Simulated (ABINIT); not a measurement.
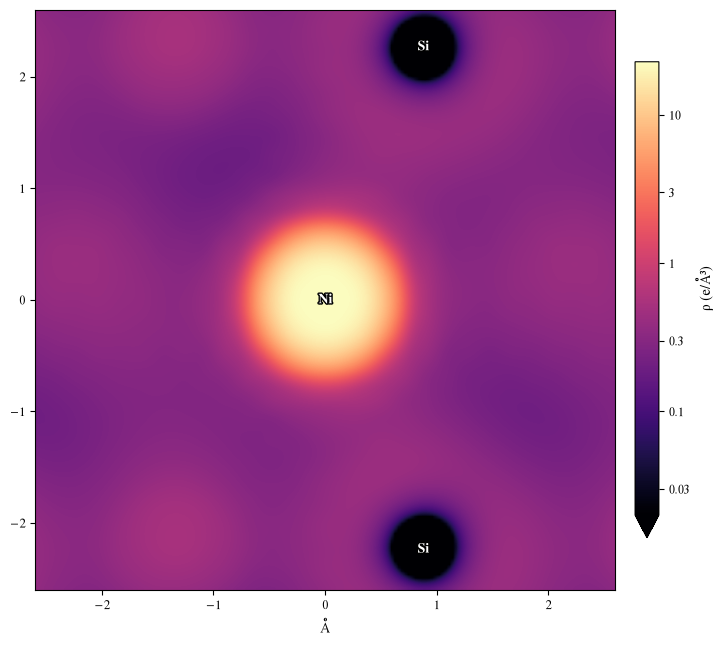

*SiNi. Valence pseudo-density on the (100) plane of the conventional cell.*

Space group P2₁3; a structure from a database of computed crystals, not necessarily the ambient phase; computed pressure about 2 GPa in this cell; spin-polarised.

All numbers below come from Kohn-Sham DFT of a periodic cell, PBE, JTH PAW PBE v2.0 in ABINIT 10.8.3.

> Describe what can be read from this map.

- Atoms in the plane: Ni and Si.
- Atoms just off the plane (Ni, 0.9 Å away and Si, 0.9 Å away) can leave unmarked features too.
- Si–Ni (2.41 Å): ρ is about 0.4 e/Å³ halfway.
- Between the atoms the lowest density in this plane is 0.19 e/Å³.

Cost: the PBE single point behind this (8 atoms in its input) took 9 min of wall time on 4 MPI ranks of Arm Neoverse V1. Command: `mpirun --bind-to none -np 4 abinit run.abi > log 2>&1`. The host was shared with other jobs.
